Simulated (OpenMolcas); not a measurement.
# Pd³⁺ among point charges: CASSCF and CASPT2 levels and susceptibility

How does a field of 8 point charges split the states of Pd³⁺, and what χT follows?

Program: OpenMolcas 26.06. Level of theory: state-averaged CASSCF and CASPT2, spin-orbit coupling by RASSI with atomic mean-field integrals. These are calculated values, not measurements, unless marked.

### 1 The atom as given

| Item | Value |
| --- | --- |
| Species | Pd³⁺ (palladium, Z = 46, 43 electrons) |
| Basis | ANO-RCC-VDZP [6s5p3d1f], 43 functions |
| Scalar Hamiltonian | DKH2, point nucleus |
| Inactive shells | 1s 2s 2p 3s 3p 3d 4s 4p |
| Active space | 7 electrons in 5 orbitals (4d) |
| Some configurations of this space | 4d7 |
| Orbitals | optimised for each spin and parity, averaged over all roots |

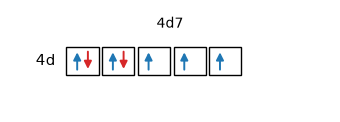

Outer shells as boxes.

The ion sits among 8 point charges of -1.2 e arranged as a cube (Oh), 2.16 Å from the ion.

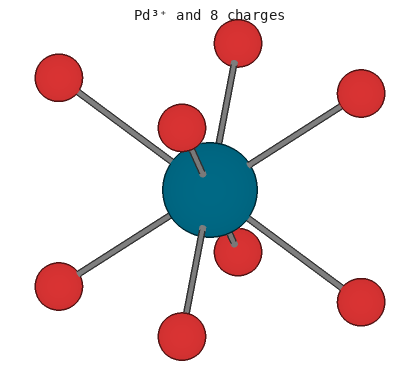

The ion and the point charges (red).

Each step is its own input file, run in one work folder so that later steps find the files of earlier ones. Labels, J, g values, rates, χT and fits are worked out afterwards by a script from the matrices that RASSI stores. The input lists half of the charges; inversion (Group=XYZ) makes the rest.

### 2 Basis and integrals

The input, a.inp:

```
&GATEWAY
Coord
1

Pd 0.0 0.0 0.0
Basis=ANO-RCC-VDZP
Group=XYZ
NoMove
AngMom=0.0 0.0 0.0
AMFI
XField
4 Angstrom 0
1.247077 1.247077 1.247077 -1.200000
1.247077 1.247077 -1.247077 -1.200000
1.247077 -1.247077 1.247077 -1.200000
1.247077 -1.247077 -1.247077 -1.200000
&SEWARD
```

Command:

```console
> OMP_NUM_THREADS=1 MOLCAS_MEM=1689 MOLCAS_PROJECT=a pymolcas a.inp > a.log
```

The log of the run:

```text
Basis set label: PD.ANO-RCC...6S5P3D1F.

      Electronic valence basis set:
      ------------------
      Associated Effective Charge  46.000000 au
      Associated Actual Charge     46.000000 au
      Nuclear Model: Point charge

      Shell  nPrim  nBasis  Cartesian Spherical Contaminant
         s      21       6        X
         p      18       5        X
         d      13       3                 X
         f       6       1                 X
                  Relativistic Douglas-Kroll-Hess integrals:
                    - DKH order of Hamiltonian: 2
                    - DKH order of Properties : 0
                  Atomic mean-field integrals
```

### 3 Reference wave functions, quartets of even parity, 10 roots

The input, a.inp:

```
&RASSCF
FileOrb=start.orb
Symmetry=1
Spin=4
nActEl=7 0 0
Inactive=9 9
Ras2=5 0
CIRoot=10 10 1
SDav=10
CIMx=300
Iter=120 100
PrWF=0.3
OrbListing=Nothing
MaxOrb=0
>>> COPY $Project.JobIph JOB001
```

start.orb holds the contracted functions of the basis, ordered by shell, or the orbitals of the step before.

The log of the run (excerpt; [...] marks lines left out):

```text
[...]
      Number of active orbitals                  5
[...]
      Spin quantum number                      1.5
[...]
      Active orbitals                            5   0
[...]
      Number of CSFs                            10
      Number of root(s) required                10
[...]
      Convergence after  8 iterations
[...]
      Natural orbitals and occupation numbers for root  1
      sym 1:   2.000000   1.000000   1.000000   1.000000   2.000000
      Natural orbitals and occupation numbers for root  2
      sym 1:   1.931663   1.931663   1.068337   1.000000   1.068337
      Natural orbitals and occupation numbers for root  3
      sym 1:   1.000000   1.006040   1.006040   1.993960   1.993960
::    RASSCF root number  1 Total energy:  -5046.93210391
::    RASSCF root number  2 Total energy:  -5046.91788208
::    RASSCF root number  3 Total energy:  -5046.91788208
[...]
::    RASSCF root number  7 Total energy:  -5046.90699881
::    RASSCF root number  8 Total energy:  -5046.84674320
::    RASSCF root number  9 Total energy:  -5046.84674320
::    RASSCF root number 10 Total energy:  -5046.84674320
```

### 4 CASSCF: doublets of even parity, 40 roots

The input, a.inp:

```
&RASSCF
FileOrb=start.orb
Symmetry=1
Spin=2
nActEl=7 0 0
Inactive=9 9
Ras2=5 0
CIRoot=40 40 1
SDav=40
CIMx=300
Iter=120 100
PrWF=0.3
OrbListing=Nothing
MaxOrb=0
>>> COPY $Project.JobIph JOB002
```

The log of the run (excerpt; [...] marks lines left out):

```text
[...]
      Number of active orbitals                  5
[...]
      Spin quantum number                      0.5
[...]
      Active orbitals                            5   0
[...]
      Number of CSFs                            40
      Number of root(s) required                40
[...]
      Convergence after  7 iterations
[...]
      Natural orbitals and occupation numbers for root  1
      sym 1:   1.872704   1.084971   1.146821   1.033928   1.861576
      Natural orbitals and occupation numbers for root  2
      sym 1:   1.872704   1.092176   1.030326   1.143219   1.861576
      Natural orbitals and occupation numbers for root  3
      sym 1:   1.739325   1.100786   1.129454   1.192396   1.838038
::    RASSCF root number  1 Total energy:  -5046.85091420
::    RASSCF root number  2 Total energy:  -5046.85091420
::    RASSCF root number  3 Total energy:  -5046.84882199
[...]
::    RASSCF root number 27 Total energy:  -5046.80066641
::    RASSCF root number 28 Total energy:  -5046.80066641
::    RASSCF root number 29 Total energy:  -5046.75524955
::    RASSCF root number 30 Total energy:  -5046.75359403
```

### 5 State interaction with spin-orbit coupling

The input, a.inp:

```
&RASSI
NrOfJobIphs=2 10 40
1 2 3 4 5 6 7 8 9 10
1 2 3 4 5 6 7 8 9 10 11 12 13 14 15 16 17 18 19 20 21 22 23 24 25 26 27
28 29 30 31 32 33 34 35 36 37 38 39 40
IphNames
JOB001
JOB002
EJob
SpinOrbit
DIPRint=1.0
SOCoupling=1000.0
Subsets=2
Property=9
'ANGMOM' 1 'ANGMOM' 2 'ANGMOM' 3 'MLTPL  1' 1 'MLTPL  1' 2 'MLTPL  1' 3
'AMFI' 1 'AMFI' 2 'AMFI' 3
SOProperty=3
'ANGMOM' 1 'ANGMOM' 2 'ANGMOM' 3
```

The log of the run:

```text
SPIN-FREE ENERGIES:
  (Shifted by EMIN (a.u.) =      -5046.9321039120)

 SF State       Relative EMIN(au)   Rel lowest level(eV)    D:o, cm**(-1)      L_eff

     1             0.0000000000        0.0000000000              0.0000         3.0
     2             0.0142218311        0.3869957389           3121.3311         3.0
     3             0.0142218311        0.3869957389           3121.3311         3.0
     4             0.0142218311        0.3869957389           3121.3311         3.0
     5             0.0251051020        0.6831446280           5509.9330         3.0
     6             0.0251051020        0.6831446280           5509.9330         3.0
     7             0.0251051020        0.6831446280           5509.9330         3.0
    11             0.0811897103        2.2092845655          17819.0817         4.0
    12             0.0811897103        2.2092845655          17819.0817         4.0
    13             0.0832819265        2.2662166699          18278.2701         4.1
    14             0.0832819265        2.2662166699          18278.2701         4.1
    15             0.0832819265        2.2662166699          18278.2701         4.1
    10             0.0853607165        2.3227834269          18734.5118         1.0
     8             0.0853607165        2.3227834269          18734.5118         1.0
     9             0.0853607165        2.3227834269          18734.5118         1.0
    16             0.0871372479        2.3711253095          19124.4154         4.0
    17             0.0899616263        2.4479805609          19744.2948         3.9
    18             0.0899616263        2.4479805609          19744.2948         3.9
    19             0.0899616263        2.4479805609          19744.2948         3.9
    20             0.1055199485        2.8713440740          23158.9518         4.0
    21             0.1055199485        2.8713440740          23158.9518         4.0
    22             0.1055199485        2.8713440740          23158.9518         4.0
    23             0.1067511835        2.9048476860          23429.1766         4.6
    24             0.1067511835        2.9048476860          23429.1766         4.6
    25             0.1067511835        2.9048476860          23429.1766         4.6
    26             0.1136502498        3.0925808441          24943.3467         4.2
    27             0.1136502498        3.0925808441          24943.3467         4.2
    28             0.1155843712        3.1452109676          25367.8373         3.2
    29             0.1155843712        3.1452109676          25367.8373         3.2
    30             0.1155843712        3.1452109676          25367.8373         3.2
    31             0.1185469263        3.2258261996          26018.0429         4.8
    32             0.1185469263        3.2258261996          26018.0429         4.8
    33             0.1185469263        3.2258261996          26018.0429         4.8
    34             0.1239214424        3.3720742345          27197.6129         2.8
    35             0.1239214424        3.3720742345          27197.6129         2.8
    36             0.1239214424        3.3720742345          27197.6129         2.8
    37             0.1314374984        3.5765965374          28847.1965         3.3
    38             0.1314374984        3.5765965374          28847.1965         3.3
    39             0.1768543634        4.8124523911          38815.0462         3.0
    40             0.1785098859        4.8575014553          39178.3914         3.0
Eigenvalues of complex Hamiltonian:
   -----------------------------------
  (Shifted by EMIN (a.u.) =      -5046.9321039120)

 SO State       Relative EMIN(au)   Rel lowest level(eV)    D:o, cm**(-1)     J-value

     1            -0.0071565668        0.0000000000              0.0000         3.5
     2            -0.0071565668        0.0000000000              0.0000         3.3
     3            -0.0071565668        0.0000000000              0.0000         3.4
     4            -0.0071565668        0.0000000000              0.0000         3.5
     5             0.0040287815        0.3043688319           2454.9002         3.9
     6             0.0040287815        0.3043688319           2454.9002         4.0
     7             0.0040287815        0.3043688319           2454.9002         3.0
     8             0.0040287815        0.3043688319           2454.9002         3.0
     9             0.0070807467        0.3874170376           3124.7291         3.4
    10             0.0070807467        0.3874170376           3124.7291         3.4
    11             0.0148697324        0.5993661353           4834.2139         2.5
    12             0.0148697324        0.5993661353           4834.2139         2.8
    13             0.0148697324        0.5993661353           4834.2139         2.5
    14             0.0148697324        0.5993661353           4834.2139         2.7
    15             0.0156036177        0.6193361716           4995.2831         2.7
    16             0.0156036177        0.6193361716           4995.2831         2.7
    17             0.0173370129        0.6665042589           5375.7194         2.9
    18             0.0173370129        0.6665042589           5375.7194         2.9
    19             0.0251229954        0.8783716347           7084.5450         2.2
    20             0.0251229954        0.8783716348           7084.5450         2.4
    21             0.0251229954        0.8783716348           7084.5450         2.4
    22             0.0251229954        0.8783716348           7084.5450         2.2
    23             0.0305462501        1.0259459117           8274.8118         2.1
    24             0.0305462501        1.0259459117           8274.8118         2.1
    25             0.0339712818        1.1191457725           9026.5194         1.2
    26             0.0339712818        1.1191457725           9026.5194         1.3
    27             0.0339712818        1.1191457725           9026.5194         1.7
    28             0.0339712818        1.1191457725           9026.5194         1.6
    29             0.0751738690        2.2403252879          18069.4420         3.5
    30             0.0751738690        2.2403252879          18069.4420         3.5
    31             0.0752047590        2.2411658468          18076.2216         3.9
    32             0.0752047590        2.2411658468          18076.2216         3.9
    33             0.0752047590        2.2411658468          18076.2216         3.1
    34             0.0752047590        2.2411658468          18076.2216         3.1
    35             0.0777282010        2.3098322040          18630.0531         1.2
    36             0.0777282010        2.3098322040          18630.0531         1.5
    37             0.0777282010        2.3098322040          18630.0531         1.4
    38             0.0777282010        2.3098322040          18630.0531         1.6
    39             0.0797951497        2.3660767416          19083.6959         1.8
    40             0.0797951497        2.3660767416          19083.6959         2.1
    41             0.0797951497        2.3660767416          19083.6959         2.1
Weights of the five most important spin-orbit-free states for each spin-orbit state.

 SO State  Total energy (au)           Spin-free states, spin, and weights
 -------------------------------------------------------------------------------------------------------
    1        -0.007157       1 1.5  0.7444    2 1.5  0.0831    4 1.5  0.0809    3 1.5  0.0586   19 0.5  0.0080
    2        -0.007157       1 1.5  0.7444    2 1.5  0.0981    4 1.5  0.0950    3 1.5  0.0294   19 0.5  0.0062
    3        -0.007157       1 1.5  0.7444    3 1.5  0.1159    4 1.5  0.0785    2 1.5  0.0281   17 0.5  0.0071
    4        -0.007157       1 1.5  0.7444    3 1.5  0.0929    2 1.5  0.0875    4 1.5  0.0422   17 0.5  0.0072
    5         0.004029       4 1.5  0.3923    2 1.5  0.2654    7 1.5  0.0974    6 1.5  0.0843    3 1.5  0.0662
    6         0.004029       4 1.5  0.4057    2 1.5  0.2338    7 1.5  0.0957    6 1.5  0.0874    3 1.5  0.0845
    7         0.004029       3 1.5  0.4163    2 1.5  0.2175    5 1.5  0.0987    4 1.5  0.0901    6 1.5  0.0808
    8         0.004029       3 1.5  0.3982    2 1.5  0.2486    5 1.5  0.1019    4 1.5  0.0771    6 1.5  0.0759
    9         0.007081       3 1.5  0.1921    4 1.5  0.1921    2 1.5  0.1921    7 1.5  0.1324    5 1.5  0.1324
   10         0.007081       3 1.5  0.1921    4 1.5  0.1921    2 1.5  0.1921    7 1.5  0.1324    5 1.5  0.1324
   11         0.014870       4 1.5  0.2201    3 1.5  0.2194    1 1.5  0.2144    6 1.5  0.1525    7 1.5  0.0614
   12         0.014870       2 1.5  0.2206    3 1.5  0.2175    1 1.5  0.2144    5 1.5  0.1542    7 1.5  0.0608
```

Time for these steps: 11 s (1 thread, shared host).

Spin-free states, with their symmetry labels:

| state | degeneracy | E (cm-1) | free-ion L (%) |
| --- | --- | --- | --- |
| 4A2 | 1 | 0 | F (100) |
| 4T2 | 3 | 3121 | F (100) |
| 4T1 | 3 | 5510 | F (99) |
| 2E | 2 | 17819 | G (84) |
| 2T1 | 3 | 18278 | G (82) |
| 4T1 | 3 | 18735 | P (99) |
| 2A1 | 1 | 19124 | G (100) |
| 2T2 | 3 | 19744 | G (96) |
| 2T1 | 3 | 23159 | H (58) |
| 2T2 | 3 | 23429 | H (83) |
| 2E | 2 | 24943 | H (65) |
| 2T1 | 3 | 25368 | P (57) |
| 2T1 | 3 | 26018 | H (88) |
| 2T2 | 3 | 27198 | D (79) |
| 2E | 2 | 28847 | D (60) |
| 2A2 | 1 | 38815 | F (100) |
| 2T2 | 3 | 39178 | F (99) |
| 2T1 | 3 | 39853 | F (99) |
| 2E | 2 | 60152 | D (100) |
| 2T2 | 3 | 60354 | D (99) |

With spin-orbit coupling:

| E (cm-1) | Degeneracy | Label | 2S+1 | g |
| --- | --- | --- | --- | --- |
| 0.0 | 4 | Γ8 | 4 |  |
| 2455 | 4 | Γ8 | 4 |  |
| 3125 | 2 | Γ6 | 4 | 2.60 2.60 2.60 |
| 4834 | 4 | Γ8 | 4 |  |
| 4995 | 2 | Γ7 | 4 | 3.86 3.86 3.86 |
| 5376 | 2 | Γ6 | 4 | 0.63 0.63 0.63 |
| 7085 | 4 | Γ8 | 4 |  |
| 8275 | 2 | Γ7 | 4 | 1.89 1.89 1.89 |
| 9027 | 4 | Γ8 | 4 |  |
| 18069 | 2 | Γ6 | 2 | 3.43 3.43 3.43 |
| 18076 | 4 | Γ8 | 2 |  |
| 18630 | 4 | Γ8 | 4 |  |
| 19084 | 4 | Γ8 | 4 |  |
| 19162 | 2 | Γ7 | 4 | 2.62 2.62 2.62 |
| 20077 | 4 | Γ8 | 2 |  |
| 20915 | 2 | Γ6 | 4 | 2.31 2.31 2.31 |
| 21110 | 4 | Γ8 | 2 |  |
| 21824 | 2 | Γ6 | 2 | 1.36 1.36 1.36 |
| 22415 | 2 | Γ7 | 2 | 2.33 2.33 2.33 |
| 24182 | 2 | Γ7 | 2 | 3.68 3.68 3.68 |
| 24201 | 4 | Γ8 | 2 |  |
| 25217 | 4 | Γ8 | 2 |  |
| 25946 | 4 | Γ8 | 2 |  |
| 25995 | 2 | Γ6 | 2 | 2.37 2.37 2.37 |

Principal g values are given for doublets only; a zero marks a field direction without first-order Zeeman splitting.

Powder χT (cm³ K/mol): 3.77 at 2 K, 3.78 at 5 K, 3.78 at 10 K, 3.78 at 20 K, 3.80 at 50 K, 3.84 at 100 K, 3.87 at 150 K, 3.90 at 200 K, 3.94 at 250 K, 3.97 at 300 K.

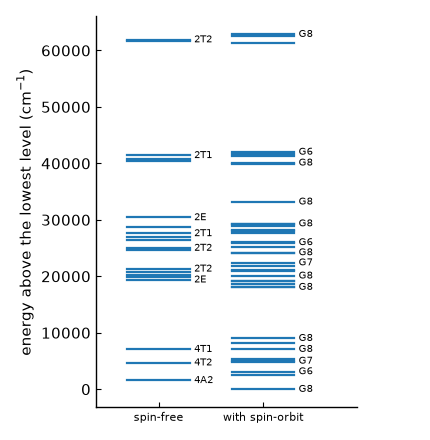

The states in the field without (left) and with (right) spin-orbit coupling.

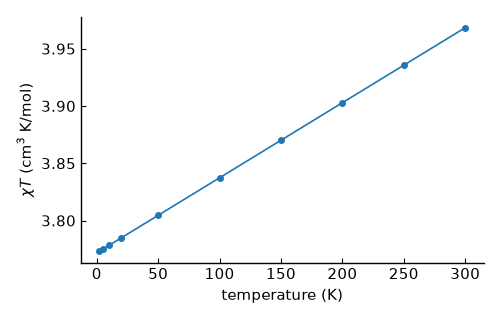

χT against temperature.

### 6 CASPT2: IPEA 0.25, imaginary shift 0.1 (closed shells correlated: 4s 4p)

The input, a.inp:

```
>>> COPY JOB001 $Project.JobIph
&CASPT2
Multistate=10 1 2 3 4 5 6 7 8 9 10
NoMult
Frozen=8 6
IPEA=0.25
Imaginary=0.1
MaxIter=60
WThr=0.0 0.3 0.05
PrWF=0.5
NoMix
>>> COPY JOB002 $Project.JobIph
&CASPT2
Multistate=40 1 2 3 4 5 6 7 8 9 10 11 12 13 14 15 16 17 18 19 20 21 22
23 24 25 26 27 28 29 30 31 32 33 34 35 36 37 38 39 40
NoMult
Frozen=8 6
IPEA=0.25
Imaginary=0.1
MaxIter=60
WThr=0.0 0.3 0.05
PrWF=0.5
NoMix
```

The log of the run (excerpt; [...] marks lines left out):

```text
[...]
      Active orbitals                            5   0
[...]
      E2 (Variational):          -0.2918435635
      Total energy:           -5047.2239474755
[...]
::    CASPT2 Root  1     Total energy:  -5047.22394748
::    CASPT2 Root  2     Total energy:  -5047.20914790
[...]
::    CASPT2 Root 27     Total energy:  -5047.09679751
::    CASPT2 Root 28     Total energy:  -5047.09665897
::    CASPT2 Root 29     Total energy:  -5047.06519596
::    CASPT2 Root 30     Total energy:  -5047.06298070
```

This run took 3.2 s in all on 1 thread, shared host.

SS-CASPT2: lowest energy less the reference's lowest, -0.2918 hartree; reference weights 0.939 to 0.946.

States without spin-orbit coupling:

| state | degeneracy | E (cm-1) | free-ion L (%) |
| --- | --- | --- | --- |
| 4A2 | 1 | 0 | F (100) |
| 4T2 | 3 | 3293 | F (100) |
| 4T1 | 3 | 5521 | F (99) |
| 2E | 2 | 16401 | G (84) |
| 2T1 | 3 | 16790 | G (82) |
| 4T1 | 3 | 16808 | P (99) |
| 2A1 | 1 | 17480 | G (100) |
| 2T2 | 3 | 18205 | G (96) |
| 2T1 | 3 | 21081 | H (58) |
| 2T2 | 3 | 21769 | H (83) |
| 2T1 | 3 | 22683 | P (57) |
| 2E | 2 | 23067 | H (65) |
| 2T1 | 3 | 24931 | H (88) |
| 2T2 | 3 | 24972 | D (79) |
| 2E | 2 | 27921 | D (60) |
| 2A2 | 1 | 34842 | F (100) |
| 2T2 | 3 | 35310 | F (99) |
| 2T1 | 3 | 36124 | F (99) |
| 2E | 2 | 54001 | D (100) |
| 2T2 | 3 | 54550 | D (99) |

With spin-orbit coupling:

| E (cm-1) | Degeneracy | Label | 2S+1 | g |
| --- | --- | --- | --- | --- |
| 0 | 4 | Γ8 | 4 |  |
| 2530 | 4 | Γ8 | 4 |  |
| 3170 | 2 | Γ6 | 4 | 2.91 2.91 2.91 |
| 4880 | 4 | Γ8 | 4 |  |
| 5130 | 2 | Γ7 | 4 | 3.88 3.88 3.88 |
| 5420 | 2 | Γ6 | 4 | 0.95 0.95 0.95 |
| 7100 | 4 | Γ8 | 4 |  |
| 8230 | 2 | Γ7 | 4 | 1.90 1.90 1.90 |
| 9000 | 4 | Γ8 | 4 |  |
| 16540 | 2 | Γ6 | 2 | 3.53 3.53 3.53 |
| 16570 | 4 | Γ8 | 2 |  |
| 16670 | 4 | Γ8 | 2 |  |
| 17170 | 4 | Γ8 | 4 |  |
| 17220 | 2 | Γ7 | 4 | 2.62 2.62 2.62 |
| 18560 | 4 | Γ8 | 2 |  |
| 18950 | 2 | Γ6 | 4 | 2.38 2.38 2.38 |
| 19570 | 4 | Γ8 | 2 |  |
| 20190 | 2 | Γ6 | 2 | 1.55 1.55 1.55 |
| 20850 | 2 | Γ7 | 2 | 2.33 2.33 2.33 |
| 22190 | 4 | Γ8 | 2 |  |
| 22510 | 2 | Γ7 | 2 | 3.69 3.69 3.69 |
| 23430 | 4 | Γ8 | 2 |  |
| 23770 | 4 | Γ8 | 2 |  |
| 24130 | 2 | Γ6 | 2 | 1.60 1.60 1.60 |

Powder χT (cm³ K/mol): 3.74 at 2 K, 3.74 at 5 K, 3.74 at 10 K, 3.75 at 20 K, 3.77 at 50 K, 3.80 at 100 K, 3.83 at 150 K, 3.86 at 200 K, 3.89 at 250 K, 3.93 at 300 K.

A ligand-field fit to the states below 45000 cm-1 gives 10Dq = -3223 cm-1, B = 858 cm-1 and C = 3696 cm-1 (C/B = 4.31), with a deviation of 351 cm-1.

### 7 The methods side by side

A. CASSCF
B. SS-CASPT2, IPEA 0.25, imaginary shift 0.1 (closed shells correlated: 4s 4p)

| method | ground state | first state of that spin (cm-1) | first gap with spin-orbit (cm-1) | χT at 300 K |
| --- | --- | --- | --- | --- |
| A | 4A2 | 4T2 3121 | 2454.9 | 3.97 |
| B | 4A2 | 4T2 3293 | 2525.8 | 3.93 |

### 8 Outcome

| quantity | value |
| --- | --- |
| method | SS-CASPT2, IPEA 0.25, imaginary shift 0.1 (closed shells correlated: 4s 4p) |
| spin-free ground state | 4A2, 1-fold in its orbital part |
| first state of the same spin within the active space | 4T2 at 3290 cm⁻¹ |
| lowest level | 4-fold Γ8 |
| next level | 2525.8 cm⁻¹ |
| χT at 300 K | 3.93 cm³ K/mol |
| effective moment at 300 K | 5.60 μB |

Cost by method:

| method | time of its own steps | time with the reference |
| --- | --- | --- |
| A. CASSCF | 11 s | 11 s |
| B. SS-CASPT2, IPEA 0.25, imaginary shift 0.1, +4s 4p | 3.2 s | 14 s |

Times are of one thread on a shared host.

What this shows: The spin-free ground state (4A2) comes to 100 % from free-ion F terms and keeps the highest spin of the shell. χT at 300 K is 3.93, against 1.88 cm³ K/mol for the spin alone, so orbital moment adds to it. A ligand-field fit to the states below 45000 cm-1 gives 10Dq = -3223 cm-1, B = 858 cm-1 and C = 3696 cm-1 (C/B = 4.31), with a deviation of 351 cm-1. CASPT2 does not keep the components of a term degenerate, and the means are used. The field of point charges can differ much from that of real complexes. With metal d orbitals alone active, the gaps between spin states are rough; where two lie within a few thousand cm-1, their order is open. Point charges carry no covalency, so the field is a model and not that of real ligands.
